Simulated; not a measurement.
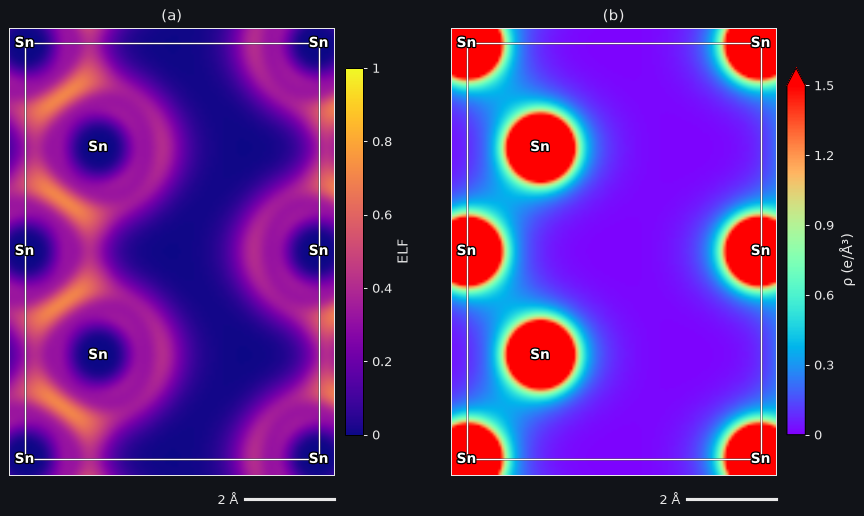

The picture shows: Sn. (a) electron localisation function; (b) valence pseudo-density on the (101) plane of the conventional cell.

Space group Fd-3m.

Method: Kohn-Sham DFT of a periodic cell, B3LYP, built-in PAW.

The calculation's input:

```
crystal:
  lattice:
    - [0.0, 3.2967577782, 3.2967577782]
    - [3.2967577782, 0.0, 3.2967577782]
    - [3.2967577782, 3.2967577782, 0.0]
  atoms:
    - { symbol: Sn, position: [0.75, 0.75, 0.75] }
    - { symbol: Sn, position: [0.5, 0.5, 0.5] }
hamiltonian:
  xc: b3lyp
  pseudopotentials: { kind: paw }
kpoints:
  mp_grid: { grid: [4, 4, 4] }
scf:
  occupations: { method: fermi_dirac, width: 0.05 }
output:
  forces: true
  stress: true
  eigenvalues: true
  write_density: true
  write_potential: true
  elf: true
  volumetric_format: npy
```

Run with:

```sh
dft run input.yaml --threads 2 --pin off --max-ram 5632MiB --backend cpu --events-out ev --progress --plain --runs-dir out
```

Below, planes, directions and counts refer to the conventional cell (a = 6.59 Å, b = 6.59 Å, c = 6.59 Å, α = 90.00°, β = 90.00°, γ = 90.00°).

**What does the map show?**

- The section cuts through Sn sites.
- Sn–Sn (2.86 Å): the density is about 0.36 e/Å³ at the midpoint; the ELF peaks at about 0.70 between the atoms.
- Between the atoms the lowest density in this plane is 0.007 e/Å³.

Cost: the B3LYP single point behind this (2 atoms in its input) took 10 s of wall time on 2 threads of Intel Xeon Platinum 8488C (Sapphire Rapids), with a peak memory of 0.8 GiB. The host was shared, so the time is rough. The program was a development build.
